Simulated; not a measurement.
**CHFO3Si: molecular dynamics**

- system: CHFO3Si, SMILES O=C1O[Si]1(O)F
- method: RKS PBE-d3bjatm/6-31G*

The geometry comes from this level: PBE0-D4/def2-TZVP. Figures and captions count atoms from 1; the log counts them from 0 in places.

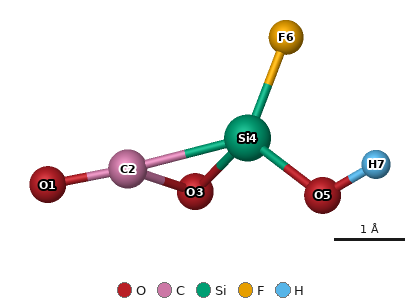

**Figure 1.** The starting structure (ball-and-stick view, seen at a tilt; atoms are numbered from 1 in the order of the input).

Input
```yaml
crystal:
  periodic: [false, false, false]
  atoms:
    - {symbol: O, position_ang: [0.907501, -2.075856, 1.401737]}
    - {symbol: C, position_ang: [0.424286, -1.161912, 0.850054]}
    - {symbol: O, position_ang: [-0.957848, -0.966643, 0.497814]}
    - {symbol: Si, position_ang: [-0.080230, 0.334802, -0.010614]}
    - {symbol: O, position_ang: [0.028059, 0.598683, -1.590635]}
    - {symbol: F, position_ang: [-0.327313, 1.705224, 0.730284]}
    - {symbol: H, position_ang: [0.066744, 1.497602, -1.924342]}
basis:
  gaussian: {orbitals: "6-31G*"}
hamiltonian: {xc: {name: PBE}, dispersion: d3bjatm}
md: {timestep: 2 fs, n_steps: 50, ensemble: nvt_langevin, temperature: 300, initial_velocities: maxwell_boltzmann, friction: 0.01, seed: 952}
```

Launch command:
```bash
dft run in.yaml --threads 4 --pin off --events-out ev --progress --plain --max-ram 10444MiB
```

The program's output
```
Functional definition: PBE
  name "PBE"
  cite "Perdew, Burke & Ernzerhof, Phys. Rev. Lett. 77, 3865 (1996) doi:10.1103/PhysRevLett.77.3865"
  parent pbe
  parameter kappa = 0.804
  parameter beta = 0.06672455060314922
  exchange = pbe_x(kappa = kappa, mu = beta*pi^2/3)
  correlation = pbe_c(beta = beta)
938 factors; their error is unknown
mean field evaluation 1: about -17766.1355 eV, gradient 7.8e1 eV
mean field evaluation 2: about -17724.9348 eV, gradient 1.7e2 eV
mean field evaluation 4: about -17776.2545 eV, gradient 1.3e1 eV
mean field evaluation 8: about -17776.5545 eV, gradient 2.9e-1 eV
mean field evaluation 16: about -17776.4831 eV, gradient 4.6e-5 eV
mean field -17776.48308835 eV, -653.2737041637 hartree, gradient 4.6e-5 eV, S^2 0.000000; 0 other end points of the search recorded, 0 dependent functions left out
the calculation of the forces begins
reference -17776.48311971 eV, -653.2737053162 hartree; 27, 27 occupied and 69, 69 virtual orbitals, 938 factors
md step     0: t =     0.00 fs  T =   257.1 K  F+E_penalty+E_count = -17776.61337263 eV  E_kin = 0.232668 eV  (28 SCF iters)
these checks for a lower state are left out or cut short: starts, cluster_reference, orbital_swaps, neighbouring_geometries, increment
938 factors; their error is unknown
mean field -17776.48889240 eV, -653.2739174587 hartree, gradient 2.1e-5 eV, S^2 0.000000; 0 other end points of the search recorded, 0 dependent functions left out
the calculation of the forces begins
reference -17776.48892385 eV, -653.2739186145 hartree; 27, 27 occupied and 69, 69 virtual orbitals, 938 factors
md step     1: t =     2.00 fs  T =   230.5 K  F+E_penalty+E_count = -17776.61874142 eV  E_kin = 0.208597 eV  (31 SCF iters, 3 dispersion substeps)
[... from here on the SCF iterations and repeated set-up lines of each step are left out, up to the last step ...]
md step     2: t =     4.00 fs  T =   275.0 K  F+E_penalty+E_count = -17776.64469952 eV  E_kin = 0.248808 eV  (32 SCF iters, 3 dispersion substeps)
md step     3: t =     6.00 fs  T =   272.9 K  F+E_penalty+E_count = -17776.64791516 eV  E_kin = 0.246919 eV  (32 SCF iters, 3 dispersion substeps)
md step     4: t =     8.00 fs  T =   242.3 K  F+E_penalty+E_count = -17776.62957847 eV  E_kin = 0.219227 eV  (32 SCF iters, 3 dispersion substeps)
md step     5: t =    10.00 fs  T =   202.7 K  F+E_penalty+E_count = -17776.61674912 eV  E_kin = 0.183408 eV  (32 SCF iters, 3 dispersion substeps)
md step     6: t =    12.00 fs  T =   202.1 K  F+E_penalty+E_count = -17776.60206226 eV  E_kin = 0.182821 eV  (33 SCF iters, 3 dispersion substeps)
md step     7: t =    14.00 fs  T =   223.2 K  F+E_penalty+E_count = -17776.58730588 eV  E_kin = 0.201998 eV  (33 SCF iters, 3 dispersion substeps)
md step     8: t =    16.00 fs  T =   184.4 K  F+E_penalty+E_count = -17776.55590001 eV  E_kin = 0.166838 eV  (32 SCF iters, 3 dispersion substeps)
md step     9: t =    18.00 fs  T =   170.6 K  F+E_penalty+E_count = -17776.54193778 eV  E_kin = 0.154378 eV  (32 SCF iters, 3 dispersion substeps)
md step    10: t =    20.00 fs  T =   159.6 K  F+E_penalty+E_count = -17776.52181920 eV  E_kin = 0.144371 eV  (31 SCF iters, 3 dispersion substeps)
md step    11: t =    22.00 fs  T =   166.9 K  F+E_penalty+E_count = -17776.52653718 eV  E_kin = 0.151017 eV  (32 SCF iters, 3 dispersion substeps)
md step    12: t =    24.00 fs  T =   164.2 K  F+E_penalty+E_count = -17776.48239581 eV  E_kin = 0.148576 eV  (32 SCF iters, 3 dispersion substeps)
md step    13: t =    26.00 fs  T =   184.2 K  F+E_penalty+E_count = -17776.48995802 eV  E_kin = 0.166674 eV  (32 SCF iters, 3 dispersion substeps)
md step    14: t =    28.00 fs  T =   178.4 K  F+E_penalty+E_count = -17776.46786844 eV  E_kin = 0.161393 eV  (32 SCF iters, 3 dispersion substeps)
md step    15: t =    30.00 fs  T =   235.1 K  F+E_penalty+E_count = -17776.51476225 eV  E_kin = 0.212702 eV  (31 SCF iters, 3 dispersion substeps)
md step    16: t =    32.00 fs  T =   232.7 K  F+E_penalty+E_count = -17776.51282744 eV  E_kin = 0.210512 eV  (32 SCF iters, 3 dispersion substeps)
md step    17: t =    34.00 fs  T =   297.5 K  F+E_penalty+E_count = -17776.54217010 eV  E_kin = 0.269172 eV  (29 SCF iters, 3 dispersion substeps)
md step    18: t =    36.00 fs  T =   312.8 K  F+E_penalty+E_count = -17776.52877744 eV  E_kin = 0.283003 eV  (31 SCF iters, 3 dispersion substeps)
md step    19: t =    38.00 fs  T =   368.0 K  F+E_penalty+E_count = -17776.56399903 eV  E_kin = 0.332972 eV  (30 SCF iters, 3 dispersion substeps)
md step    20: t =    40.00 fs  T =   360.5 K  F+E_penalty+E_count = -17776.56264319 eV  E_kin = 0.326206 eV  (31 SCF iters, 3 dispersion substeps)
md step    21: t =    42.00 fs  T =   314.1 K  F+E_penalty+E_count = -17776.54442680 eV  E_kin = 0.284160 eV  (30 SCF iters, 3 dispersion substeps)
md step    22: t =    44.00 fs  T =   266.1 K  F+E_penalty+E_count = -17776.50946148 eV  E_kin = 0.240772 eV  (32 SCF iters, 3 dispersion substeps)
md step    23: t =    46.00 fs  T =   298.4 K  F+E_penalty+E_count = -17776.52364764 eV  E_kin = 0.270004 eV  (32 SCF iters, 3 dispersion substeps)
md step    24: t =    48.00 fs  T =   311.0 K  F+E_penalty+E_count = -17776.54020459 eV  E_kin = 0.281368 eV  (33 SCF iters, 3 dispersion substeps)
md step    25: t =    50.00 fs  T =   300.2 K  F+E_penalty+E_count = -17776.50742089 eV  E_kin = 0.271592 eV  (32 SCF iters, 3 dispersion substeps)
md step    26: t =    52.00 fs  T =   268.1 K  F+E_penalty+E_count = -17776.49917105 eV  E_kin = 0.242623 eV  (31 SCF iters, 3 dispersion substeps)
md step    27: t =    54.00 fs  T =   288.6 K  F+E_penalty+E_count = -17776.53449115 eV  E_kin = 0.261175 eV  (32 SCF iters, 3 dispersion substeps)
md step    28: t =    56.00 fs  T =   323.3 K  F+E_penalty+E_count = -17776.56679436 eV  E_kin = 0.292548 eV  (32 SCF iters, 3 dispersion substeps)
md step    29: t =    58.00 fs  T =   398.1 K  F+E_penalty+E_count = -17776.52654398 eV  E_kin = 0.360239 eV  (32 SCF iters, 3 dispersion substeps)
md step    30: t =    60.00 fs  T =   383.2 K  F+E_penalty+E_count = -17776.52833622 eV  E_kin = 0.346682 eV  (32 SCF iters, 3 dispersion substeps)
md step    31: t =    62.00 fs  T =   395.1 K  F+E_penalty+E_count = -17776.53694823 eV  E_kin = 0.357489 eV  (31 SCF iters, 3 dispersion substeps)
md step    32: t =    64.00 fs  T =   414.5 K  F+E_penalty+E_count = -17776.59255523 eV  E_kin = 0.375052 eV  (31 SCF iters, 3 dispersion substeps)
md step    33: t =    66.00 fs  T =   388.6 K  F+E_penalty+E_count = -17776.56228397 eV  E_kin = 0.351628 eV  (31 SCF iters, 3 dispersion substeps)
md step    34: t =    68.00 fs  T =   387.3 K  F+E_penalty+E_count = -17776.58270769 eV  E_kin = 0.350437 eV  (31 SCF iters, 3 dispersion substeps)
md step    35: t =    70.00 fs  T =   354.9 K  F+E_penalty+E_count = -17776.58428422 eV  E_kin = 0.321118 eV  (31 SCF iters, 3 dispersion substeps)
md step    36: t =    72.00 fs  T =   384.9 K  F+E_penalty+E_count = -17776.62720736 eV  E_kin = 0.348254 eV  (29 SCF iters, 3 dispersion substeps)
md step    37: t =    74.00 fs  T =   326.8 K  F+E_penalty+E_count = -17776.61415897 eV  E_kin = 0.295679 eV  (31 SCF iters, 3 dispersion substeps)
md step    38: t =    76.00 fs  T =   300.3 K  F+E_penalty+E_count = -17776.59899214 eV  E_kin = 0.271685 eV  (31 SCF iters, 3 dispersion substeps)
md step    39: t =    78.00 fs  T =   272.9 K  F+E_penalty+E_count = -17776.58415876 eV  E_kin = 0.246951 eV  (30 SCF iters, 3 dispersion substeps)
md step    40: t =    80.00 fs  T =   221.8 K  F+E_penalty+E_count = -17776.54738255 eV  E_kin = 0.200693 eV  (31 SCF iters, 3 dispersion substeps)
md step    41: t =    82.00 fs  T =   196.3 K  F+E_penalty+E_count = -17776.55356052 eV  E_kin = 0.177651 eV  (31 SCF iters, 3 dispersion substeps)
md step    42: t =    84.00 fs  T =   152.4 K  F+E_penalty+E_count = -17776.49056739 eV  E_kin = 0.137900 eV  (33 SCF iters, 3 dispersion substeps)
md step    43: t =    86.00 fs  T =   196.6 K  F+E_penalty+E_count = -17776.54366721 eV  E_kin = 0.177887 eV  (31 SCF iters, 3 dispersion substeps)
md step    44: t =    88.00 fs  T =   213.9 K  F+E_penalty+E_count = -17776.53481556 eV  E_kin = 0.193561 eV  (31 SCF iters, 3 dispersion substeps)
md step    45: t =    90.00 fs  T =   270.6 K  F+E_penalty+E_count = -17776.59396369 eV  E_kin = 0.244812 eV  (32 SCF iters, 3 dispersion substeps)
md step    46: t =    92.00 fs  T =   247.3 K  F+E_penalty+E_count = -17776.56273742 eV  E_kin = 0.223802 eV  (31 SCF iters, 3 dispersion substeps)
md step    47: t =    94.00 fs  T =   293.1 K  F+E_penalty+E_count = -17776.57892328 eV  E_kin = 0.265219 eV  (30 SCF iters, 3 dispersion substeps)
md step    48: t =    96.00 fs  T =   311.1 K  F+E_penalty+E_count = -17776.54412219 eV  E_kin = 0.281495 eV  (31 SCF iters, 3 dispersion substeps)
md step    49: t =    98.00 fs  T =   321.3 K  F+E_penalty+E_count = -17776.58699991 eV  E_kin = 0.290697 eV  (32 SCF iters, 3 dispersion substeps)
these checks for a lower state are left out or cut short: starts, cluster_reference, orbital_swaps, neighbouring_geometries, increment
938 factors; their error is unknown
mean field -17776.37432168 eV, -653.2697070623 hartree, gradient 2.1e-5 eV, S^2 0.000000; 0 other end points of the search recorded, 0 dependent functions left out
the calculation of the forces begins
reference -17776.37435242 eV, -653.2697081923 hartree; 27, 27 occupied and 69, 69 virtual orbitals, 938 factors
938 factors; their error is unknown
mean field evaluation 416: about -17776.3743 eV, gradient 4.4e-2 eV
mean field -17776.37432168 eV, -653.2697070623 hartree, gradient 2.1e-5 eV, S^2 0.000000; 1 other end points of the search recorded, 0 dependent functions left out
the calculation of the forces begins
reference -17776.37435242 eV, -653.2697081923 hartree; 27, 27 occupied and 69, 69 virtual orbitals, 938 factors
md step    50: t =   100.00 fs  T =   239.4 K  F+E_penalty+E_count = -17776.50389984 eV  E_kin = 0.216629 eV  (28 SCF iters, 3 dispersion substeps)
```

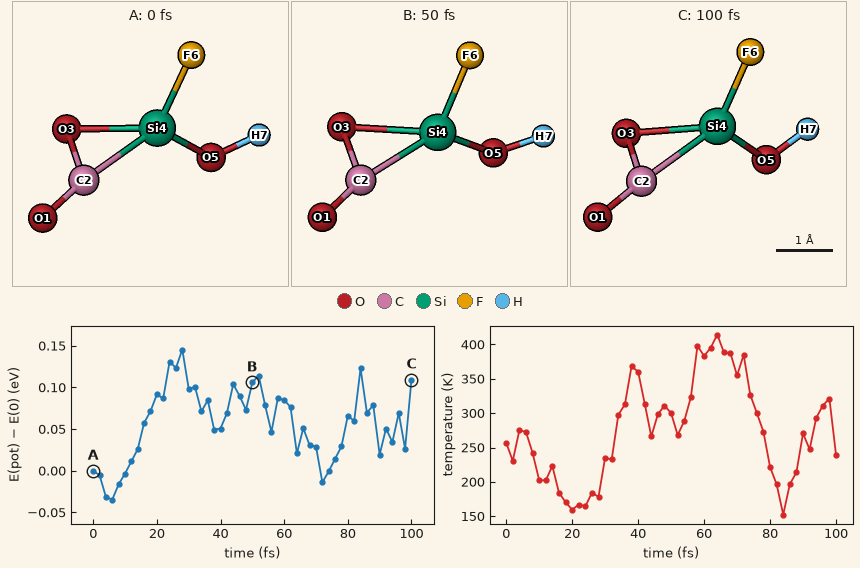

**Figure 2.** Frames of the molecular dynamics (ball-and-stick, seen at a tilt) above the curves, on which the letters mark them. The trajectory kept here has 51 frames over 100 fs. The temperature starts at 257 K, ranges from 152 to 415 K and averages 302 K over the second half. The potential energy ends 0.109 eV above its first value. After an unweighted best fit of the last frame on the first, the root-mean-square displacement is 0.10 Å.

```
Total energy: -17776.50393058 eV, -653.2744701018 hartree
Atom 0 at     1.246382    -1.988660     1.260561 Å, force     1.250397    -1.168499     0.654481 eV/Å
Atom 1 at     0.699593    -1.073771     0.757953 Å, force    -0.357219     1.006432    -0.195690 eV/Å
Atom 2 at    -0.644574    -1.024475     0.361380 Å, force    -1.476253    -0.455141     0.043664 eV/Å
Atom 3 at     0.016974     0.484902     0.067888 Å, force     1.079811    -0.541214    -1.806689 eV/Å
Atom 4 at     0.028145     0.761748    -1.599876 Å, force     0.421301    -1.779746     1.899956 eV/Å
Atom 5 at    -0.427080     1.738677     0.933464 Å, force    -0.385876     0.648465     0.224015 eV/Å
Atom 6 at    -0.217740     1.647384    -1.776296 Å, force    -0.532161     2.289704    -0.819737 eV/Å
Dipole moment:    -0.140838     0.790329    -0.282727 e Å
```

Trajectory as extended XYZ (Å, eV, eV/Å), 14 of the 51 frames kept, from step=0 to step=50
```
7
Properties=species:S:1:pos:R:3:forces:R:3 step=0 time_fs=0.0 energy=-17776.61337 temperature=257.1
O     0.9075   -2.0759    1.4017    0.9882  -1.7251   1.0542
C     0.4243   -1.1619    0.8501   -0.1319   1.1818  -0.6364
O    -0.9578   -0.9666    0.4978   -1.4336  -0.8042   0.1325
Si   -0.0802    0.3348   -0.0106    0.7950   0.1302   0.0623
O     0.0281    0.5987   -1.5906    0.0100  -0.6200  -1.0082
F    -0.3273    1.7052    0.7303   -0.2534   1.1038   0.6395
H     0.0667    1.4976   -1.9243    0.0255   0.7336  -0.2439
7
Properties=species:S:1:pos:R:3:forces:R:3 step=4 time_fs=8.0 energy=-17776.62958 temperature=242.3
O     0.9226   -2.1194    1.4136    0.0345   1.1393  -0.6814
C     0.4784   -1.1621    0.8278   -0.1143  -1.5640   0.9059
O    -0.9812   -0.9883    0.5524    0.1029   0.3796  -0.3616
Si   -0.1056    0.3301   -0.0223    0.2075  -0.1309  -0.7620
O     0.0430    0.6658   -1.6274   -0.0459  -1.5030   0.4622
F    -0.3217    1.7085    0.7325   -0.1344   0.7070   0.5409
H     0.0372    1.5536   -1.9806   -0.0503   0.9719  -0.1041
7
Properties=species:S:1:pos:R:3:forces:R:3 step=8 time_fs=16.0 energy=-17776.55590 temperature=184.4
O     0.9585   -2.1269    1.4034    0.7936  -0.5800   0.3646
C     0.5153   -1.1945    0.8364   -1.4540   0.8543  -0.5988
O    -1.0082   -1.0096    0.5920    0.9082   1.0139  -0.6966
Si   -0.1229    0.3153   -0.0357   -0.0873   0.1467  -0.0137
O     0.0436    0.7082   -1.6673   -0.1602  -1.7102   1.3222
F    -0.3075    1.7360    0.7549    0.0719  -0.7174  -0.3079
H     0.0073    1.6383   -1.8929   -0.0723   0.9927  -0.0697
7
Properties=species:S:1:pos:R:3:forces:R:3 step=12 time_fs=24.0 energy=-17776.48240 temperature=164.2
O     1.0186   -2.1467    1.3898   -0.7385   1.3584  -0.8176
C     0.4954   -1.2110    0.8326   -0.0858  -0.4714   0.2405
O    -0.9986   -1.0013    0.6081    0.6196   0.3952  -0.4244
Si   -0.1310    0.3182   -0.0472    0.5323   0.1139   0.4712
O     0.0391    0.7388   -1.6848   -0.3375  -1.9012   1.6240
F    -0.3019    1.7486    0.7689    0.0459  -1.1134  -0.6893
H     0.0036    1.6898   -1.6852   -0.0361   1.6185  -0.4045
7
Properties=species:S:1:pos:R:3:forces:R:3 step=15 time_fs=30.0 energy=-17776.51476 temperature=235.1
O     1.0546   -2.1407    1.3746   -1.2508   1.1913  -0.7690
C     0.4697   -1.2306    0.8281    0.8628   0.1738  -0.0343
O    -0.9597   -0.9851    0.6045   -0.4322  -0.4978  -0.0236
Si   -0.1171    0.3280   -0.0545    1.3448  -0.1738   0.4399
O     0.0341    0.7626   -1.6719   -0.4197   0.1534   1.0922
F    -0.2962    1.7307    0.7594   -0.1124  -0.4863  -0.2973
H     0.0117    1.7540   -1.6473    0.0075  -0.3606  -0.4080
7
Properties=species:S:1:pos:R:3:forces:R:3 step=19 time_fs=38.0 energy=-17776.56400 temperature=368.0
O     1.0550   -2.0997    1.3495   -0.0610  -0.7330   0.3426
C     0.4550   -1.2288    0.8100    0.6746   1.6014  -0.7966
O    -0.9140   -0.9891    0.5906   -1.2863  -0.4473  -0.1253
Si   -0.0643    0.3414   -0.0535    1.2213  -0.6891   0.5839
O     0.0135    0.7866   -1.6174   -0.0975   0.5001  -0.9837
F    -0.2909    1.7010    0.7382   -0.2866   0.7095   0.6991
H     0.0797    1.7655   -1.8024   -0.1645  -0.9415   0.2800
7
Properties=species:S:1:pos:R:3:forces:R:3 step=23 time_fs=46.0 energy=-17776.52365 temperature=298.4
O     1.0454   -2.0830    1.3219   -0.2892   0.6080  -0.4147
C     0.4645   -1.1769    0.7743    0.9650  -1.8182   1.0637
O    -0.9180   -1.0013    0.5628    0.0168   0.5319  -0.5507
Si    0.0131    0.3394   -0.0391   -0.6613   0.4840   0.2396
O    -0.0196    0.7909   -1.5793    0.2509   0.4655  -1.9633
F    -0.2926    1.6882    0.7393   -0.0480   0.7572   0.9661
H     0.1353    1.7226   -1.9036   -0.2341  -1.0283   0.6592
7
Properties=species:S:1:pos:R:3:forces:R:3 step=27 time_fs=54.0 energy=-17776.53449 temperature=288.6
O     1.0652   -2.0547    1.2851    1.1444  -1.8084   0.9797
C     0.4883   -1.1808    0.7614   -1.1030   0.3060  -0.1811
O    -0.9277   -0.9910    0.5060    1.1707   0.4880  -0.3238
Si    0.0624    0.3486   -0.0127   -1.7102   1.0584  -0.5029
O    -0.0425    0.7615   -1.5949    0.5445   0.8555  -0.7267
F    -0.3209    1.6925    0.7786    0.2664   0.2644   0.4793
H     0.1668    1.7229   -1.8001   -0.3128  -1.1640   0.2756
7
Properties=species:S:1:pos:R:3:forces:R:3 step=31 time_fs=62.0 energy=-17776.53695 temperature=395.1
O     1.1219   -2.0644    1.2755   -1.2634   0.9770  -0.6951
C     0.4716   -1.1748    0.7625    1.1129  -1.5187   0.9738
O    -0.9001   -0.9779    0.4374    0.7896  -0.2288   0.1644
Si    0.0653    0.4006    0.0040   -0.9305  -0.2167  -1.0515
O    -0.0386    0.7222   -1.6308    0.6890   1.7847   0.6171
F    -0.3557    1.6969    0.8292    0.0422   0.6699   0.3560
H     0.1991    1.7120   -1.7051   -0.4397  -1.4674  -0.3646
7
Properties=species:S:1:pos:R:3:forces:R:3 step=35 time_fs=70.0 energy=-17776.58428 temperature=354.9
O     1.1582   -2.0428    1.2577    0.2373  -1.5066   0.6841
C     0.4961   -1.1919    0.7847   -0.2720   2.3770  -1.1066
O    -0.8351   -0.9922    0.3752   -0.0751  -0.6408   0.3117
Si    0.0516    0.4488    0.0067    0.2902  -0.8805  -0.3332
O    -0.0137    0.7060   -1.6361    0.2308   1.6879  -0.0008
F    -0.3874    1.7163    0.8809   -0.1641   0.4459   0.0345
H     0.1449    1.6678   -1.9223   -0.2472  -1.4829   0.4104
7
Properties=species:S:1:pos:R:3:forces:R:3 step=38 time_fs=76.0 energy=-17776.59899 temperature=300.3
O     1.1847   -2.0461    1.2646   -1.1775   0.8922  -0.5612
C     0.5250   -1.1546    0.7723    1.3614  -0.3960   0.3122
O    -0.7936   -1.0190    0.3404   -0.2751  -0.3111   0.2166
Si    0.0428    0.4597    0.0024   -0.0443   0.3421   0.6885
O     0.0056    0.7062   -1.6176   -0.2024  -1.1846   0.5755
F    -0.4170    1.7431    0.9210    0.1832  -0.6897  -0.7849
H     0.0896    1.5433   -2.0530    0.1547   1.3471  -0.4467
7
Properties=species:S:1:pos:R:3:forces:R:3 step=42 time_fs=84.0 energy=-17776.49057 temperature=152.4
O     1.1972   -2.0242    1.2554    0.8455  -1.1103   0.6276
C     0.6085   -1.1311    0.7649   -1.5450   1.5419  -1.0148
O    -0.7677   -1.0466    0.3223    0.8893   0.6690   0.3136
Si    0.0339    0.4815    0.0135   -0.5901  -0.4609   1.3327
O     0.0052    0.7037   -1.5920    0.0905  -1.8490   0.8528
F    -0.4449    1.7602    0.9519    0.3479  -0.9730  -1.0168
H    -0.0284    1.4698   -2.1172   -0.0382   2.1824  -1.0951
7
Properties=species:S:1:pos:R:3:forces:R:3 step=46 time_fs=92.0 energy=-17776.56274 temperature=247.3
O     1.2132   -2.0163    1.2555    0.0106   1.1232  -0.5277
C     0.6576   -1.0719    0.7431   -0.1087  -1.6991   0.7988
O    -0.7178   -1.0413    0.3347    0.3810   0.8103   0.1691
Si    0.0280    0.4929    0.0541   -0.3917  -0.5757  -0.9755
O     0.0112    0.7199   -1.5910    0.3428  -1.5049   1.4509
F    -0.4379    1.7460    0.9497   -0.0093   0.0235  -0.2182
H    -0.1273    1.5475   -2.0130   -0.2247   1.8227  -0.6975
7
Properties=species:S:1:pos:R:3:forces:R:3 step=50 time_fs=100.0 energy=-17776.50390 temperature=239.4
O     1.2464   -1.9887    1.2606    1.2504  -1.1685   0.6545
C     0.6996   -1.0738    0.7580   -0.3572   1.0064  -0.1957
O    -0.6446   -1.0245    0.3614   -1.4763  -0.4551   0.0437
Si    0.0170    0.4849    0.0679    1.0798  -0.5412  -1.8067
O     0.0281    0.7617   -1.5999    0.4213  -1.7797   1.9000
F    -0.4271    1.7387    0.9335   -0.3859   0.6485   0.2240
H    -0.2177    1.6474   -1.7763   -0.5322   2.2897  -0.8197
```

Results in brief

| quantity | value |
| --- | --- |
| outcome | finished |
| mean temperature over the second half | 302 K |
| trajectory | 50 steps, 100 fs |
| ensemble | nvt_langevin |
| temperature in the input | 300 K |
| time step | 2 fs |
| potential energy (last step) | −17776.5039 eV |
| mean-field energy (last step) | −17776.3744 eV |
| dispersion energy (last step) | −0.1296 eV |
| SCF solution under orbital rotations (last step) | stable |
| largest force (length of the vector) (last step) | 2.637 eV/Å |
| dipole moment (last step) | 4.09 D |
| hardware | 4 threads of Intel Xeon, 15 GiB of memory available, shared host |
| wall time | 22 s (CPU time 78 s) |
| peak memory | 0.15 GiB |

Notes

So short a trajectory is not equilibrated. The logged temperature at the start can lie below the typed one, since it is counted over all degrees of freedom.
